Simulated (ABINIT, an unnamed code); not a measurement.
Two runs on Sr2GaSbO6 (Fm-3m).

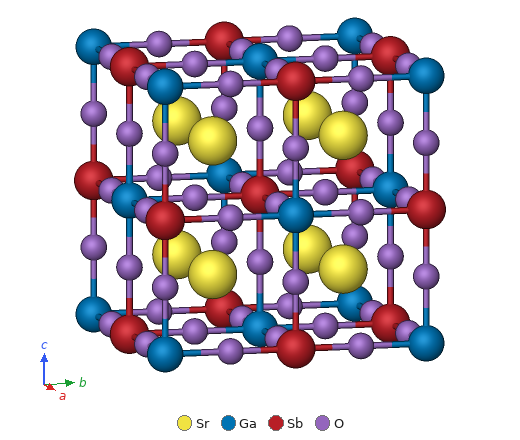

The structure (strontium yellow, gallium blue, antimony red, oxygen purple). Some periodic images of atoms are drawn too.

```xyz
10
Lattice="0.0000 3.9887 3.9887 3.9887 0.0000 3.9887 3.9887 3.9887 0.0000" Properties=species:S:1:pos:R:3 pbc="T T T"
Sr    1.9944    1.9944    1.9944
Sr    5.9831    5.9831    5.9831
Ga    0.0000    0.0000    0.0000
Sb    3.9887    3.9887    3.9887
O     3.9887    5.9822    3.9887
O     3.9887    3.9887    1.9953
O     3.9887    3.9887    5.9822
O     1.9953    3.9887    3.9887
O     3.9887    1.9953    3.9887
O     5.9822    3.9887    3.9887
```

The cell and positions are those that the Materials Project relaxed with its own functionals (PBE, PBE+U or r2SCAN), kept fixed. Spin-orbit coupling is left out unless a run names it.

The first (ABINIT, G0W0 on LDA, norm-conserving files, 2×2×2 mesh, 134 bands, screening to 114.3 eV, Godby-Needs plasmon pole) moved the gap on the mesh from 0.56 eV to 2.43 eV.

**Question.** What gap does the second give (ABINIT, G0W0 on LDA, norm-conserving files, 2×2×2 mesh, 134 bands, screening to 114.3 eV, Hybertsen-Louie plasmon pole)?

2.47 eV, that is +0.05 eV from the first. These two treatments agree here; that need not hold for other pole counts or grids.

In the G0W0 run levels were corrected at 1 k point alone, so a gap called «on the mesh» is the least over those, and an edge elsewhere would be missed.

The 2×2×2 mesh is coarse for this cell, which bears on the long-range parts of exchange and screening.

Wall times in the study that this comes from, which may hold more runs than are used here (ABINIT, LDA, Sr2GaSbO6, 10 atoms, cutoff 45 Ha), all on 4 MPI ranks of Arm Neoverse N1, shared host:

| run | k-mesh | bands | screening cutoff | frequencies | runs | wall time |
| --- | --- | --- | --- | --- | --- | --- |
| SCF | 4×4×4 | – | – | – | 1 | 4.7 min |
| states at fixed density | 2×2×2 | 280 | – | – | 1 | 8.2 min |
| screening | 2×2×2 | 134 | 4.2 Ha | plasmon pole | 1 | 3.1 min |
| G0W0 self-energy | 2×2×2 | 134 | 4.2 Ha | plasmon pole | 2 | 25 to 28 s each |

Each time is that of one step. Some steps read the files of earlier runs, which need not all be listed here.

[Paths, hosts, dates, memory and timing lines, banners, echoed tables and standing remarks are left out of the program output.]

[Logs are printed without paths, hosts, clocks, repeated set-up lines and the standing remarks that a program may print on its own settings, such as how far it seeks lower states.]

[Runs of the session that timed out or met a known fault of the program may be left out.]

[Hosts, paths, dates, database ids (printed as entryN), source tags and the programs' standing remarks are cut or masked in the printed files.]

[G0W0 gaps are taken among the corrected bands and points alone; a level outside them can change the order at an edge.]

[Where the unnamed code stands beside ABINIT at settings called matched, ABINIT's density can come from a denser mesh and the files from another edition; pairs whose starting gaps differed by over 0.03 eV were left out, so agreement reads better than it is.]
